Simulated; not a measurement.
The input:

```
crystal:
  lattice:
    - [-3.0400003968, 3.0400003968, 3.0400003968]
    - [3.0400003968, -3.0400003968, 3.0400003968]
    - [3.0400003968, 3.0400003968, -3.0400003968]
  atoms:
    - { symbol: Sb, position: [0.0, 0.5, 0.5] }
    - { symbol: Sb, position: [0.5, 0.0, 0.5] }
    - { symbol: Sb, position: [0.5, 0.5, 0.0] }
    - { symbol: Au, position: [0.0, 0.0, 0.0] }
basis:
  ecutwfc: 420
  ecutrho_ratio: 4
kpoints:
  mp_grid: { grid: [6, 6, 6] }
  band_path:
    path:
      - [[0.0, 0.0, 0.0], [0.5, -0.5, 0.5], [0.0, 0.0, 0.5], [0.0, 0.0, 0.0], [0.25, 0.25, 0.25], [0.5, -0.5, 0.5]]
      - [[0.25, 0.25, 0.25], [0.0, 0.0, 0.5]]
    npoints: 10
hamiltonian:
  xc: pbesol
scf:
  occupations: { method: gaussian, width: 0.05 }
output:
  forces: true
  stress: true
  eigenvalues: true
  populations: true
  eigenstates:
    nscf_kmesh: { grid: [10, 10, 10] }
    de_dk: true
    e_range: [-2.5, 2.5]
  write_density: true
  write_potential: true
  elf: true
  volumetric_format: npy
magnetization:
  noncollinear: true
  spin_orbit: true
```

Launched with:
```bash
dft run input.yaml --threads 8 --pin off --max-ram 15360MiB --backend cpu --events-out ev --progress --plain --runs-dir out
```

What does the calculation give for the electronic structure? The path is Γ–H–N–Γ–P–H|P–N.

A metal: 8 spinor bands cross the Fermi level along this path (the two partners of a degenerate pair count as two). Bands cross the Fermi level on every line of the path. At Γ the nearest levels lie 1.00 eV below and 3.82 eV above the Fermi level.

The cell is at −7 GPa in this functional.

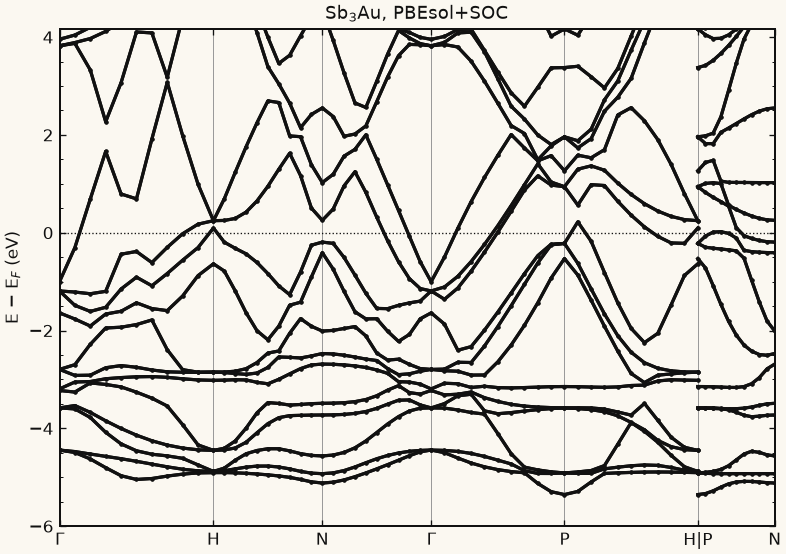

Band structure. Energies are counted from the Fermi level.

Run time: the PBEsol single point with spin-orbit coupling behind this (4 atoms in its input) took 68 s of wall time on 8 threads of Intel Xeon at 2.5 GHz (Skylake/Cascade Lake), with a peak memory of 1.6 GiB. The host was shared with other jobs. The program was a development build.
